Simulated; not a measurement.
**Al2Ru: scans of the energy surface**

Aim: for Al2Ru, disturb the structure and relax it again.

Method: DFT r2SCAN, scalar-relativistic, plane waves, PAW.

1 further run of the same task is left out (set aside as unsound or not needed).

### Step 1. Starting point

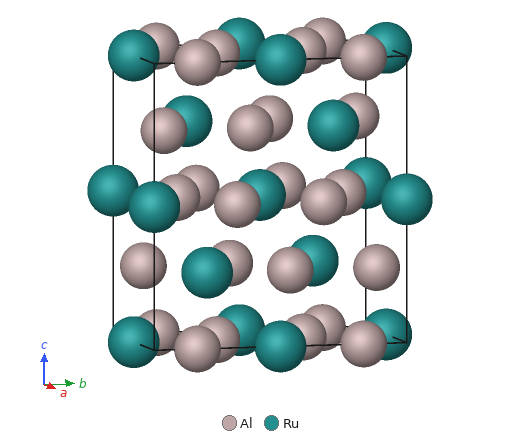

The starting structure, seen slightly off an axis (aluminium light grey, ruthenium teal). The cell drawn here is the conventional one.

As a file:

```cif
data_structure
_symmetry_space_group_name_H-M 'P 1'
_symmetry_Int_Tables_number 1
_cell_length_a 5.9330
_cell_length_b 4.9823
_cell_length_c 4.6319
_cell_angle_alpha 76.114
_cell_angle_beta 54.608
_cell_angle_gamma 49.278
_cell_volume 82.46
loop_
_atom_site_label
_atom_site_type_symbol
_atom_site_fract_x
_atom_site_fract_y
_atom_site_fract_z
_atom_site_occupancy
Al1 Al 0.07905 0.42095 0.07905 1
Al2 Al 0.42095 0.07905 0.42095 1
Al3 Al 0.17095 0.82905 0.17095 1
Al4 Al 0.82905 0.17095 0.82905 1
Ru1 Ru 0.75000 0.75000 0.75000 1
Ru2 Ru 0.50000 0.50000 0.50000 1
```

It goes back to an entry of the Materials Project, which need not be the stable form.

It is the result of an earlier relaxation at this level (volume 13.74 Å³/atom; gap on the mesh: 0.18 eV).

### Step 2. Zero of the scan

Input file input.yaml:

```yaml
crystal:
  lattice:
    - [0.0, 3.9895070001, 4.3914546631]
    - [2.3533615954, 0.0, 4.3914546631]
    - [2.3533615954, 3.9895070001, 0.0]
  atoms:
    - { symbol: Al, position: [0.0790459565, 0.4209540435, 0.0790459565] }
    - { symbol: Al, position: [0.4209540435, 0.0790459565, 0.4209540435] }
    - { symbol: Al, position: [0.1709540435, 0.8290459565, 0.1709540435] }
    - { symbol: Al, position: [0.8290459565, 0.1709540435, 0.8290459565] }
    - { symbol: Ru, position: [0.75, 0.75, 0.75] }
    - { symbol: Ru, position: [0.5, 0.5, 0.5] }
basis:
  ecutwfc: 500
kpoints:
  mp_grid: { grid: [10, 10, 10] }
hamiltonian:
  xc: r2scan
scf:
  occupations: { method: gaussian, width: 0.03 }
output:
  forces: true
  stress: true
  eigenvalues: true
```

On the command line:

```bash
dft run input.yaml --threads 2 --pin off --max-ram 5120MiB --backend cpu --events-out ev --progress --plain --runs-dir out
```

Log, cut to the lines that bear on the results:

```text
Warning: RAYON_NUM_THREADS=2 ignored (pool sized by the plan → 2); use --threads N
[...]
Pseudopotentials: kind: paw
Pseudopotential: Al, paw, valence charge 3, recommended cutoff 500 eV (meta_gga), Al.paw
Pseudopotential: Ru, paw, valence charge 16, recommended cutoff 500 eV (meta_gga), Ru.paw
Functional definition: r2SCAN
[...]
Crystal: 6 atoms, lattice volume = 82.461 Å³
Basis set: ecut = 500 eV, 2075 PW (Γ), exchange–correlation on 180×160×144 points (64 copies of the dense FFT grid, shifted against one another)
Bands: 28, of which v1, the nominal top of the filled ones, is band 22 counted from 1 (21 counted from 0)
Symmetry: 8 space group operations
[...]
SCF converged after 7 iterations
Free energy (F): -13947.668270 eV
[...]
E sigma→0 (E₀):  -13947.668270 eV
Fermi energy:    14.192774 eV
[...]
--- Forces (eV/Å), atoms counted from 1 ---
  atom   1  Al     0.00000000    -0.00244812     0.00000000
  atom   2  Al     0.00000000     0.00244812     0.00000000
  atom   3  Al     0.00000000     0.00244812     0.00000000
  atom   4  Al     0.00000000    -0.00244812     0.00000000
  atom   5  Ru    -0.00000000     0.00000000     0.00000000
  atom   6  Ru     0.00000000     0.00000000     0.00000000
[...]
--- Stress (GPa, compression-positive) ---
       -0.031099       0.000000       0.000000
        0.000000      -0.001263       0.000000
        0.000000       0.000000      -0.002300
  P = ⅓ Tr σ = -0.0116 GPa (-0.116 kbar)
--- Band table (eV; the first three rows and the last of 171) ---
[... band rows left out ...]
[...]
```

It took 12 s on 2 threads of Intel Xeon 6975P-C (Granite Rapids), shared host; peak memory 0.94 GiB.

The reference gives a free energy of -13947.6683 eV, pressure -0.01 GPa, largest force 0.002 eV/Å and gap on the mesh 0.18 eV.

### Step 3. The disturbance

Cell sheared at random, sigma 0.06, atoms nudged by 0.01 Å. Displacements in the unstrained cell, with the mean shift removed:

| atom | ux (Å) | uy (Å) | uz (Å) |
| --- | --- | --- | --- |
| Al1 | -0.011 | -0.004 | -0.014 |
| Al2 | 0.008 | -0.009 | 0.024 |
| Al3 | 0.009 | 0.004 | -0.004 |
| Al4 | -0.007 | 0.007 | 0.004 |
| Ru5 | 0.012 | -0.009 | -0.002 |
| Ru6 | -0.011 | 0.011 | -0.008 |

Strain (xx, yy, zz, yz, xz, xy; engineering shear): (0.0843, -0.0236, -0.0607, -0.0318, -0.1004, 0.0009).

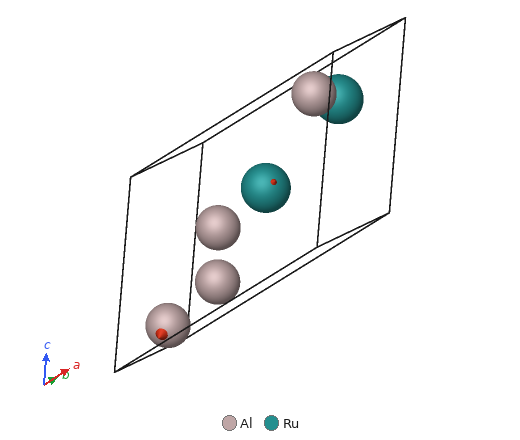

The displacements as arrows, enlarged. Each atom of the cell is drawn once.

### Step 4. The disturbed cell, one point

Input file input.yaml:

```yaml
crystal:
  lattice:
    - [-0.2185221659, 3.825634601, 4.0611949415]
    - [2.3313899958, -0.06882189, 4.0066125127]
    - [2.5535787433, 3.8966193628, -0.1815926471]
  atoms:
    - { symbol: Al, position: [0.0792627205, 0.417441008, 0.077897396] }
    - { symbol: Al, position: [0.4209508815, 0.0844631866, 0.4187429476] }
    - { symbol: Al, position: [0.1689417264, 0.8301037989, 0.173911534] }
    - { symbol: Al, position: [0.8319650751, 0.1690190705, 0.8279678618] }
    - { symbol: Ru, position: [0.7460810813, 0.7535508941, 0.751571986] }
    - { symbol: Ru, position: [0.5027985152, 0.4954220418, 0.4999082747] }
basis:
  ecutwfc: 500
kpoints:
  mp_grid: { grid: [10, 10, 10] }
hamiltonian:
  xc: r2scan
scf:
  occupations: { method: gaussian, width: 0.03 }
output:
  forces: true
  stress: true
  eigenvalues: true
```

On the command line:

```bash
dft run input.yaml --threads 2 --pin off --max-ram 5120MiB --backend cpu --events-out ev --progress --plain --runs-dir out
```

Log, cut to the lines that bear on the results:

```text
Warning: RAYON_NUM_THREADS=2 ignored (pool sized by the plan → 2); use --threads N
[...]
Pseudopotentials: kind: paw
Pseudopotential: Al, paw, valence charge 3, recommended cutoff 500 eV (meta_gga), Al.paw
Pseudopotential: Ru, paw, valence charge 16, recommended cutoff 500 eV (meta_gga), Ru.paw
Functional definition: r2SCAN
[...]
Crystal: 6 atoms, lattice volume = 81.777 Å³
[...]
  atom   3  Al     0.07932932     1.19695100    -0.00675712
  atom   4  Al     0.22154010     0.01691498     0.07623929
  atom   5  Ru    -0.17467875     0.14928531    -0.14841617
  atom   6  Ru     0.40810961    -0.15493057     0.47465958
[...]
--- Stress (GPa, compression-positive) ---
      -16.423353       0.688171      19.048494
        0.688172      10.260848       3.771050
       19.048497       3.771050      24.419990
  P = ⅓ Tr σ = 6.0858 GPa (60.858 kbar)
--- Band table (eV; the first three rows and the last of 504) ---
[... band rows left out ...]
[...]
```

It took 54 s on 2 threads of Intel Xeon 6975P-C (Granite Rapids), shared host; peak memory 1.4 GiB.

(Continued in part 2 of 3.)
